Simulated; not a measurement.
# Atomic motion in the optical modes of SnO

Romarchite (SnO, space group P4/nmm, No. 129); a = 3.769 Å and c = 4.561 Å. Drawn are two of the zone-centre modes. The arrows give direction and relative size of each atom's displacement. Modes computed with PBEsol+D3(BJ) by linear response (a plane-wave cutoff of 420 eV and 12 × 12 × 12 k-points), at the computed lattice constants.

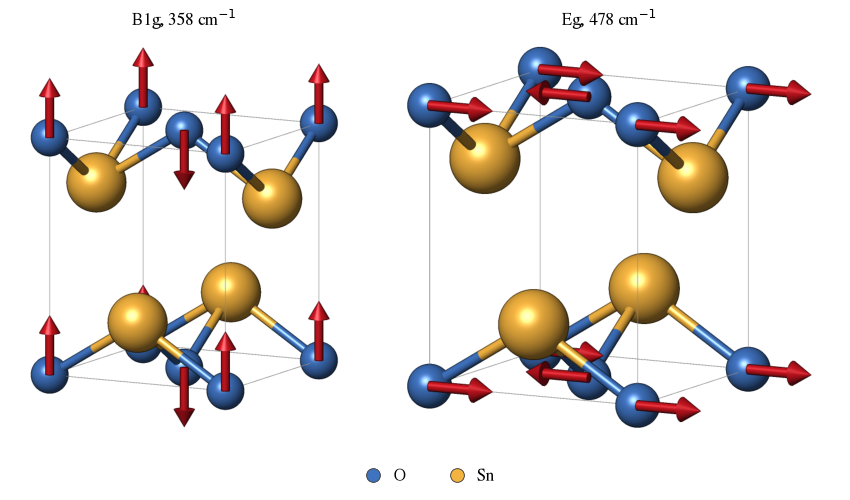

The B1g mode at 358 cm⁻¹: only O atoms move. The Eg mode at 478 cm⁻¹ is twofold, so the motion can also point elsewhere; in it O has 100 % of the kinetic energy.

Run time: 2 min on 4 threads of Arm Neoverse N1, shared host (DFPT phonons, PBEsol+D3(BJ), SnO, 4 atoms, k-mesh 12×12×12, cutoff 420 eV).
